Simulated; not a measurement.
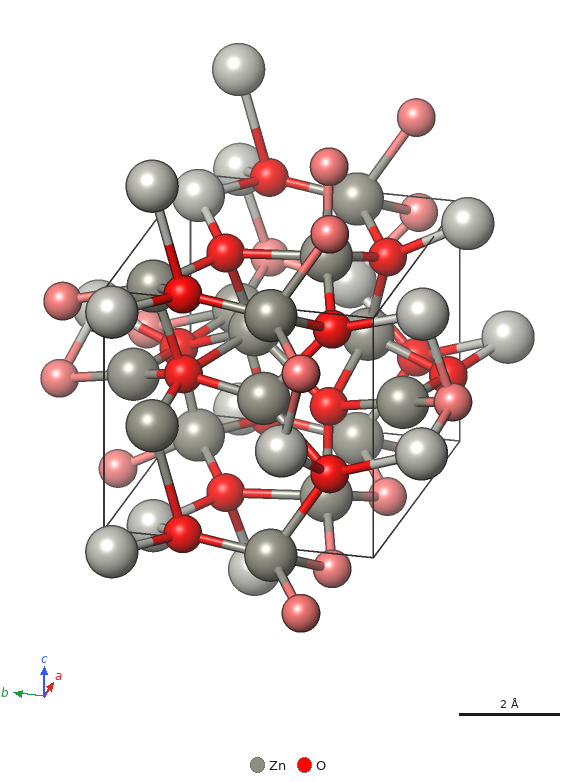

The input geometry (ball-and-stick view of the cell of the calculation, seen at an oblique angle; neighbours outside the cell are drawn fainter).

**Zn$_{9}$O$_{8}$: molecular dynamics (part 1 of 3)**

- system: Zn$_{9}$O$_{8}$ (defect cell, 17 atoms in the cell)
- method: DFT PBE-D3(BJ), scalar-relativistic, plane waves, PAW, PAW set soft_1, no spin polarisation

The structure derives from an entry of the Crystallography Open Database. It belongs to a series of runs on one base structure; here: dynamics from the last frame of the run before.

## The program's output
```
Warning: md: disabling space-group detection — thermal motion breaks the input geometry's symmetry, so no spatial operation reduces the k-mesh or symmetrises the density; time reversal is kept, so that k and −k are solved as one point where they differ and the mesh holds both, and exact exchange and, on two spinor components, a DFT+U term hold to it where the run has them: on two components no moment then forms, and a state that bears one, which a typed moment (crystal.atoms[].spin; refused beside efield: under a hybrid functional) reaches, can lie lower, under hf by electronvolts; crystal.symmetry.detect: false (a key that needs symmetry detection or time reversal refuses this as the deck is read) with time_reversal: false beside it drops time reversal too
Engine: dft, aarch64-unknown-linux-gnu
Pseudopotentials: kind: paw
Pseudopotential: Zn, paw, valence charge 12, recommended cutoff 420 eV (normal), [file]
Pseudopotential: O, paw, valence charge 6, recommended cutoff 420 eV (normal), [file]
Functional definition: PBE
  parameter kappa = 0.804
  parameter beta = 0.06672455060314922
  exchange = pbe_x(kappa = kappa, mu = beta*pi^2/3)
  correlation = pbe_c(beta = beta)
Crystal: 17 atoms, lattice volume = 190.920 Å³
Basis set: ecut = 420 eV, 3727 PW (Γ), exchange–correlation on 90×80×72 points (8 copies of the dense FFT grid, shifted against one another)
Bands: 95, of which v1, the nominal top of the filled ones, is band 78 counted from 1 (77 counted from 0)
Symmetry: 1 space group operations
k-points: 8
Non-local potential: Zn, projectors of the file, l = 0: 2, l = 1: 2, l = 2: 3, l = 3: 1
Non-local potential: O, projectors of the file, l = 0: 2, l = 1: 2, l = 2: 1
PAW form: soft (Blöchl's): semilocal exchange-correlation on the pseudo side does not see the compensation charge
PAW one-centre angular grid: Zn, 590 points (default); XC on 64 Gauss nodes
PAW one-centre angular grid: O, 110 points (default); XC on 64 Gauss nodes
Initial density: superposition of atomic densities (chi_scale 0.1, normalization cell, long waves kept (reshape's long-wave potential 0.29 eV rms))
Initial wavefunctions: pseudopotential atomic-orbital guess
Functional: x = pbe(κ = 0.804, μ = 0.2195149727645171), c = pbe(β = 0.06672455060314922)
SCF iter   1: F=—  HF=-34415.301273 eV  |F-HF|=—  |Δ(HF+E_count)|=         —  Δρ=1.05e-1  dr2=1.36e1  ethr=3.10e-3  ⟨swp⟩=6.0  Hψ=3300  notcnv=0  defer=16
preconditioner: auto → Resta (q_TF=auto, 2.638 Å⁻¹)  ε∞=7.3  [insulator: Δε(μ)=0.748 eV  Ē_g=13.377 eV  σ=0.050 eV  W_gap=1.00  n_scr=60 (ndim 8)  ℏωp=33.6 eV  f_vac=0.000  D(μ)=0.01/eV (n_scr^D=0)  ε∞_Penn≈7.3]
SCF iter   2: F=—  HF=-34412.095718 eV  |F-HF|=—  |Δ(HF+E_count)|=    3.21e0  Δρ=2.44e-2  dr2=1.79e0  ethr=3.10e-3  ⟨swp⟩=3.0  Hψ=1552  notcnv=0  defer=73
SCF iter   3: F=—  HF=-34411.579740 eV  |F-HF|=—  |Δ(HF+E_count)|=   5.16e-1  Δρ=1.72e-2  dr2=8.10e-1  ethr=1.15e-3  ⟨swp⟩=2.1  Hψ=1458  notcnv=0  defer=79
SCF iter   4: F=—  HF=-34411.480143 eV  |F-HF|=—  |Δ(HF+E_count)|=   9.96e-2  Δρ=7.52e-3  dr2=1.00e-1  ethr=5.19e-4  ⟨swp⟩=3.0  Hψ=1334  notcnv=0  defer=79
SCF iter   5: F=—  HF=-34411.488335 eV  |F-HF|=—  |Δ(HF+E_count)|=   8.19e-3  Δρ=1.92e-3  dr2=7.48e-3  ethr=6.44e-5  ⟨swp⟩=2.5  Hψ=1378  notcnv=0  defer=75
SCF iter   6: F=—  HF=-34411.488205 eV  |F-HF|=—  |Δ(HF+E_count)|=   1.30e-4  Δρ=1.16e-3  dr2=1.64e-3  ethr=4.79e-6  ⟨swp⟩=2.0  Hψ=1243  notcnv=0  defer=75
SCF iter   7: F=—  HF=-34411.488321 eV  |F-HF|=—  |Δ(HF+E_count)|=   1.16e-4  Δρ=5.28e-4  dr2=4.42e-4  ethr=1.05e-6  ⟨swp⟩=2.0  Hψ=1237  notcnv=0  defer=75
SCF iter   8: F=—  HF=-34411.488461 eV  |F-HF|=—  |Δ(HF+E_count)|=   1.40e-4  Δρ=1.29e-4  dr2=3.47e-5  ethr=2.83e-7  ⟨swp⟩=2.0  Hψ=1232  notcnv=0  defer=75
SCF iter   9: F=—  HF=-34411.488356 eV  |F-HF|=—  |Δ(HF+E_count)|=   1.05e-4  Δρ=5.55e-5  dr2=4.87e-6  ethr=2.22e-8  ⟨swp⟩=2.0  Hψ=1245  notcnv=0  defer=75
SCF iter  10: F=—  HF=-34411.488357 eV  |F-HF|=—  |Δ(HF+E_count)|=   5.20e-7  Δρ=4.24e-5  dr2=2.01e-6  ethr=3.12e-9  ⟨swp⟩=2.0  Hψ=1245  notcnv=0  defer=75
SCF iter  11: F=—  HF=-34411.488356 eV  |F-HF|=—  |Δ(HF+E_count)|=   5.72e-7  Δρ=1.43e-5  dr2=3.03e-7  ethr=1.29e-9  ⟨swp⟩=2.0  Hψ=1145  notcnv=0  defer=75
SCF iter  12: F=—  HF=-34411.488356 eV  |F-HF|=—  |Δ(HF+E_count)|=   3.23e-8  Δρ=4.46e-6  dr2=2.78e-8  ethr=1.94e-10  ⟨swp⟩=2.0  Hψ=1237  notcnv=0  defer=75
SCF iter  13: F=-34411.488356 eV  HF=-34411.488356 eV  |F-HF|=9.90e-10  |Δ(HF+E_count)|=   3.23e-9  Δρ=1.04e-6  dr2=2.00e-9  ethr=1.09e-11  ⟨swp⟩=4.0  Hψ=2602  notcnv=0
SCF 1 converged in 13 iterations: F = -34411.488356 eV  dr2 = 2.00e-9
  greatest PAW one-centre occupation: 0.990 electrons in one spin orbital (limit 2), on the Zn atom at site 5 (counted from 0), in its partial waves of l = 2
md step     0: t =     0.00 fs  T =  1680.0 K  F+E_penalty+E_count = -34411.48835610 eV  E_kin = 3.474509 eV  conserved = -34408.01384733 eV  (13 SCF iters)
Initial density: handed on by an earlier stage of this run
Initial wavefunctions: those handed on with the density
iter 1 solved again at ethr=2.49e-6 eV; its pass at ethr=3.10e-3 eV (dr2=3.89e-3 eV) is discarded
SCF iter   1: F=—  HF=-34411.576296 eV  |F-HF|=—  |Δ(HF+E_count)|=         —  Δρ=2.06e-3  dr2=3.40e-3  ethr=2.49e-6  ⟨swp⟩=2.8  Hψ=3883  notcnv=0
preconditioner: auto → Resta (q_TF=auto, 2.638 Å⁻¹)  ε∞=8.3  [insulator: Δε(μ)=0.328 eV  Ē_g=12.426 eV  σ=0.050 eV  W_gap=0.93  n_scr=60 (ndim 8)  ℏωp=33.6 eV  f_vac=0.012  D(μ)=0.41/eV (n_scr^D=0)  ε∞_Penn≈8.3]
SCF iter   2: F=—  HF=-34411.575660 eV  |F-HF|=—  |Δ(HF+E_count)|=   6.36e-4  Δρ=1.07e-3  dr2=9.71e-4  ethr=2.18e-6  ⟨swp⟩=1.1  Hψ=836  notcnv=0
SCF iter   3: F=—  HF=-34411.575530 eV  |F-HF|=—  |Δ(HF+E_count)|=   1.30e-4  Δρ=4.38e-4  dr2=2.68e-4  ethr=6.22e-7  ⟨swp⟩=2.2  Hψ=1351  notcnv=0
SCF iter   4: F=—  HF=-34411.575474 eV  |F-HF|=—  |Δ(HF+E_count)|=   5.54e-5  Δρ=8.80e-5  dr2=1.31e-5  ethr=1.72e-7  ⟨swp⟩=2.0  Hψ=1334  notcnv=0
SCF iter   5: F=—  HF=-34411.575380 eV  |F-HF|=—  |Δ(HF+E_count)|=   9.43e-5  Δρ=5.68e-5  dr2=5.31e-6  ethr=8.39e-9  ⟨swp⟩=2.0  Hψ=1368  notcnv=0
SCF iter   6: F=—  HF=-34411.575379 eV  |F-HF|=—  |Δ(HF+E_count)|=   1.01e-6  Δρ=1.55e-5  dr2=4.92e-7  ethr=3.40e-9  ⟨swp⟩=2.0  Hψ=1368  notcnv=0
SCF iter   7: F=—  HF=-34411.575379 eV  |F-HF|=—  |Δ(HF+E_count)|=   1.00e-7  Δρ=1.00e-5  dr2=1.59e-7  ethr=3.16e-10  ⟨swp⟩=2.0  Hψ=1352  notcnv=0
SCF iter   8: F=—  HF=-34411.575379 eV  |F-HF|=—  |Δ(HF+E_count)|=   8.81e-9  Δρ=2.93e-6  dr2=1.88e-8  ethr=1.02e-10  ⟨swp⟩=2.0  Hψ=1359  notcnv=0
SCF iter   9: F=-34411.575379 eV  HF=-34411.575379 eV  |F-HF|=5.11e-9  |Δ(HF+E_count)|=   7.46e-9  Δρ=2.15e-6  dr2=7.15e-9  ethr=1.09e-11  ⟨swp⟩=4.4  Hψ=2616  notcnv=0
SCF 2 converged in 9 iterations: F = -34411.575379 eV  dr2 = 7.15e-9
md step     1: t =     1.00 fs  T =  1722.0 K  F+E_penalty+E_count = -34411.57537929 eV  E_kin = 3.561457 eV  conserved = -34408.01392256 eV  (9 SCF iters)
[... from here on the SCF iterations and repeated set-up lines of each step are left out, up to the last step ...]
md step     2: t =     2.00 fs  T =  1759.7 K  F+E_penalty+E_count = -34411.65342140 eV  E_kin = 3.639437 eV  conserved = -34408.01398390 eV  (9 SCF iters)
md step     3: t =     3.00 fs  T =  1792.7 K  F+E_penalty+E_count = -34411.72155883 eV  E_kin = 3.707525 eV  conserved = -34408.01403355 eV  (9 SCF iters)
md step     4: t =     4.00 fs  T =  1820.5 K  F+E_penalty+E_count = -34411.77909110 eV  E_kin = 3.765018 eV  conserved = -34408.01407288 eV  (9 SCF iters)
md step     5: t =     5.00 fs  T =  1842.9 K  F+E_penalty+E_count = -34411.82552022 eV  E_kin = 3.811417 eV  conserved = -34408.01410299 eV  (4 SCF iters)
md step     6: t =     6.00 fs  T =  1859.8 K  F+E_penalty+E_count = -34411.86053531 eV  E_kin = 3.846410 eV  conserved = -34408.01412493 eV  (3 SCF iters)
md step     7: t =     7.00 fs  T =  1871.2 K  F+E_penalty+E_count = -34411.88399821 eV  E_kin = 3.869858 eV  conserved = -34408.01413981 eV  (3 SCF iters)
md step     8: t =     8.00 fs  T =  1876.9 K  F+E_penalty+E_count = -34411.89592628 eV  E_kin = 3.881778 eV  conserved = -34408.01414801 eV  (3 SCF iters)
md step     9: t =     9.00 fs  T =  1877.2 K  F+E_penalty+E_count = -34411.89647007 eV  E_kin = 3.882319 eV  conserved = -34408.01415085 eV  (4 SCF iters)
md step    10: t =    10.00 fs  T =  1872.1 K  F+E_penalty+E_count = -34411.88588717 eV  E_kin = 3.871737 eV  conserved = -34408.01415057 eV  (9 SCF iters)
md step    11: t =    11.00 fs  T =  1861.7 K  F+E_penalty+E_count = -34411.86451560 eV  E_kin = 3.850367 eV  conserved = -34408.01414848 eV  (4 SCF iters)
md step    12: t =    12.00 fs  T =  1846.4 K  F+E_penalty+E_count = -34411.83275194 eV  E_kin = 3.818606 eV  conserved = -34408.01414577 eV  (3 SCF iters)
md step    13: t =    13.00 fs  T =  1826.2 K  F+E_penalty+E_count = -34411.79103982 eV  E_kin = 3.776898 eV  conserved = -34408.01414195 eV  (4 SCF iters)
md step    14: t =    14.00 fs  T =  1801.5 K  F+E_penalty+E_count = -34411.73987182 eV  E_kin = 3.725737 eV  conserved = -34408.01413488 eV  (3 SCF iters)
md step    15: t =    15.00 fs  T =  1772.4 K  F+E_penalty+E_count = -34411.67980616 eV  E_kin = 3.665684 eV  conserved = -34408.01412246 eV  (3 SCF iters)
md step    16: t =    16.00 fs  T =  1739.4 K  F+E_penalty+E_count = -34411.61149522 eV  E_kin = 3.597394 eV  conserved = -34408.01410169 eV  (3 SCF iters)
md step    17: t =    17.00 fs  T =  1702.8 K  F+E_penalty+E_count = -34411.53572186 eV  E_kin = 3.521651 eV  conserved = -34408.01407067 eV  (4 SCF iters)
md step    18: t =    18.00 fs  T =  1663.0 K  F+E_penalty+E_count = -34411.45343920 eV  E_kin = 3.439412 eV  conserved = -34408.01402722 eV  (3 SCF iters)
md step    19: t =    19.00 fs  T =  1620.7 K  F+E_penalty+E_count = -34411.36581053 eV  E_kin = 3.351843 eV  conserved = -34408.01396747 eV  (3 SCF iters)
md step    20: t =    20.00 fs  T =  1576.5 K  F+E_penalty+E_count = -34411.27424841 eV  E_kin = 3.260360 eV  conserved = -34408.01388864 eV  (8 SCF iters)
md step    21: t =    21.00 fs  T =  1531.2 K  F+E_penalty+E_count = -34411.18045310 eV  E_kin = 3.166665 eV  conserved = -34408.01378830 eV  (4 SCF iters)
md step    22: t =    22.00 fs  T =  1485.8 K  F+E_penalty+E_count = -34411.08644804 eV  E_kin = 3.072784 eV  conserved = -34408.01366406 eV  (4 SCF iters)
md step    23: t =    23.00 fs  T =  1441.4 K  F+E_penalty+E_count = -34410.99460551 eV  E_kin = 2.981090 eV  conserved = -34408.01351507 eV  (4 SCF iters)
md step    24: t =    24.00 fs  T =  1399.5 K  F+E_penalty+E_count = -34410.90765020 eV  E_kin = 2.894307 eV  conserved = -34408.01334270 eV  (4 SCF iters)
md step    25: t =    25.00 fs  T =  1361.3 K  F+E_penalty+E_count = -34410.82862232 eV  E_kin = 2.815470 eV  conserved = -34408.01315183 eV  (3 SCF iters)
md step    26: t =    26.00 fs  T =  1328.6 K  F+E_penalty+E_count = -34410.76078223 eV  E_kin = 2.747829 eV  conserved = -34408.01295328 eV  (4 SCF iters)
md step    27: t =    27.00 fs  T =  1302.9 K  F+E_penalty+E_count = -34410.70744326 eV  E_kin = 2.694680 eV  conserved = -34408.01276288 eV  (4 SCF iters)
md step    28: t =    28.00 fs  T =  1285.7 K  F+E_penalty+E_count = -34410.67173098 eV  E_kin = 2.659131 eV  conserved = -34408.01259974 eV  (3 SCF iters)
md step    29: t =    29.00 fs  T =  1278.3 K  F+E_penalty+E_count = -34410.65628404 eV  E_kin = 2.643798 eV  conserved = -34408.01248568 eV  (3 SCF iters)
md step    30: t =    30.00 fs  T =  1281.6 K  F+E_penalty+E_count = -34410.66292812 eV  E_kin = 2.650487 eV  conserved = -34408.01244092 eV  (8 SCF iters)
md step    31: t =    31.00 fs  T =  1295.8 K  F+E_penalty+E_count = -34410.69236954 eV  E_kin = 2.679888 eV  conserved = -34408.01248130 eV  (4 SCF iters)
md step    32: t =    32.00 fs  T =  1320.7 K  F+E_penalty+E_count = -34410.74396276 eV  E_kin = 2.731347 eV  conserved = -34408.01261541 eV  (4 SCF iters)
md step    33: t =    33.00 fs  T =  1355.2 K  F+E_penalty+E_count = -34410.81560229 eV  E_kin = 2.802762 eV  conserved = -34408.01284038 eV  (4 SCF iters)
md step    34: t =    34.00 fs  T =  1397.7 K  F+E_penalty+E_count = -34410.90377127 eV  E_kin = 2.890629 eV  conserved = -34408.01314200 eV  (3 SCF iters)
md step    35: t =    35.00 fs  T =  1445.9 K  F+E_penalty+E_count = -34411.00375094 eV  E_kin = 2.990253 eV  conserved = -34408.01349804 eV  (3 SCF iters)
md step    36: t =    36.00 fs  T =  1497.0 K  F+E_penalty+E_count = -34411.10996302 eV  E_kin = 3.096081 eV  conserved = -34408.01388167 eV  (4 SCF iters)
md step    37: t =    37.00 fs  T =  1548.3 K  F+E_penalty+E_count = -34411.21639076 eV  E_kin = 3.202126 eV  conserved = -34408.01426496 eV  (3 SCF iters)
md step    38: t =    38.00 fs  T =  1596.8 K  F+E_penalty+E_count = -34411.31701434 eV  E_kin = 3.302391 eV  conserved = -34408.01462292 eV  (4 SCF iters)
md step    39: t =    39.00 fs  T =  1639.8 K  F+E_penalty+E_count = -34411.40620418 eV  E_kin = 3.391268 eV  conserved = -34408.01493596 eV  (3 SCF iters)
md step    40: t =    40.00 fs  T =  1674.8 K  F+E_penalty+E_count = -34411.47903886 eV  E_kin = 3.463849 eV  conserved = -34408.01518964 eV  (9 SCF iters)
md step    41: t =    41.00 fs  T =  1700.1 K  F+E_penalty+E_count = -34411.53154208 eV  E_kin = 3.516168 eV  conserved = -34408.01537437 eV  (4 SCF iters)
md step    42: t =    42.00 fs  T =  1714.3 K  F+E_penalty+E_count = -34411.56085719 eV  E_kin = 3.545375 eV  conserved = -34408.01548209 eV  (4 SCF iters)
md step    43: t =    43.00 fs  T =  1716.4 K  F+E_penalty+E_count = -34411.56538842 eV  E_kin = 3.549884 eV  conserved = -34408.01550443 eV  (4 SCF iters)
md step    44: t =    44.00 fs  T =  1706.6 K  F+E_penalty+E_count = -34411.54493361 eV  E_kin = 3.529501 eV  conserved = -34408.01543277 eV  (3 SCF iters)
md step    45: t =    45.00 fs  T =  1685.3 K  F+E_penalty+E_count = -34411.50081572 eV  E_kin = 3.485556 eV  conserved = -34408.01525951 eV  (4 SCF iters)
md step    46: t =    46.00 fs  T =  1654.1 K  F+E_penalty+E_count = -34411.43599521 eV  E_kin = 3.421014 eV  conserved = -34408.01498088 eV  (4 SCF iters)
md step    47: t =    47.00 fs  T =  1615.2 K  F+E_penalty+E_count = -34411.35511919 eV  E_kin = 3.340519 eV  conserved = -34408.01459980 eV  (4 SCF iters)
md step    48: t =    48.00 fs  T =  1571.6 K  F+E_penalty+E_count = -34411.26444261 eV  E_kin = 3.250311 eV  conserved = -34408.01413206 eV  (3 SCF iters)
md step    49: t =    49.00 fs  T =  1526.9 K  F+E_penalty+E_count = -34411.17154767 eV  E_kin = 3.157936 eV  conserved = -34408.01361137 eV  (4 SCF iters)
md step    50: t =    50.00 fs  T =  1485.2 K  F+E_penalty+E_count = -34411.08480219 eV  E_kin = 3.071713 eV  conserved = -34408.01308920 eV  (8 SCF iters)
md step    51: t =    51.00 fs  T =  1450.5 K  F+E_penalty+E_count = -34411.01254201 eV  E_kin = 2.999911 eV  conserved = -34408.01263121 eV  (4 SCF iters)
md step    52: t =    52.00 fs  T =  1426.3 K  F+E_penalty+E_count = -34410.96204083 eV  E_kin = 2.949732 eV  conserved = -34408.01230843 eV  (4 SCF iters)
md step    53: t =    53.00 fs  T =  1414.9 K  F+E_penalty+E_count = -34410.93842886 eV  E_kin = 2.926249 eV  conserved = -34408.01217958 eV  (4 SCF iters)
md step    54: t =    54.00 fs  T =  1417.5 K  F+E_penalty+E_count = -34410.94379947 eV  E_kin = 2.931526 eV  conserved = -34408.01227342 eV  (3 SCF iters)
md step    55: t =    55.00 fs  T =  1433.2 K  F+E_penalty+E_count = -34410.97675617 eV  E_kin = 2.964177 eV  conserved = -34408.01257880 eV  (3 SCF iters)
md step    56: t =    56.00 fs  T =  1460.0 K  F+E_penalty+E_count = -34411.03256870 eV  E_kin = 3.019524 eV  conserved = -34408.01304460 eV  (4 SCF iters)
md step    57: t =    57.00 fs  T =  1494.3 K  F+E_penalty+E_count = -34411.10394220 eV  E_kin = 3.090352 eV  conserved = -34408.01359052 eV  (4 SCF iters)
md step    58: t =    58.00 fs  T =  1531.8 K  F+E_penalty+E_count = -34411.18222455 eV  E_kin = 3.168098 eV  conserved = -34408.01412672 eV  (3 SCF iters)
md step    59: t =    59.00 fs  T =  1568.6 K  F+E_penalty+E_count = -34411.25876056 eV  E_kin = 3.244186 eV  conserved = -34408.01457474 eV  (4 SCF iters)
md step    60: t =    60.00 fs  T =  1601.0 K  F+E_penalty+E_count = -34411.32609395 eV  E_kin = 3.311213 eV  conserved = -34408.01488140 eV  (8 SCF iters)
```

Cost: the PBE-D3(BJ) dynamics run behind this (17 atoms in its input) took 16 min (wall time) on one thread of Arm Neoverse V1, with a peak memory of 0.54 GiB. Launch command: `dft run input.yaml --threads 1 --pin off --max-ram 3072MiB --backend cpu --events-out ev --progress --plain --runs-dir out`. The host was shared, and the program was a development build.
